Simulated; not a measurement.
# Li vacancy in LiCl: how the atoms around it move

A Li vacancy in LiCl, a crystal with space group Fm3̄m: charge state −1, in a supercell of 53 atoms. The atoms were relaxed with PBEsol.

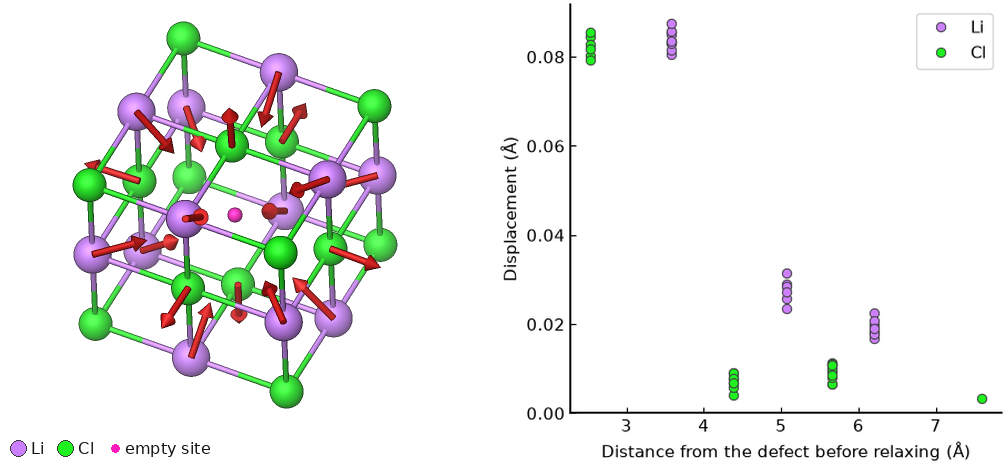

Left: the surroundings of the defect before relaxing, with arrows 17 times as long as the displacements. Right: how far each atom moves.

The nearest neighbours of the empty site are six Cl. Their distance from it grows from 2.53 to 2.61 Å on average. The largest displacement is 0.09 Å; beyond 5.4 Å, half the shortest distance between a defect and its periodic image, no atom moves by more than 0.03 Å.

The run (relaxation of atoms, PBEsol, Li26Cl27, 53 atoms, charge -1, k-mesh 1×1×1, cutoff 420 eV) took 21 s on 4 threads of Arm Neoverse V2, shared host.
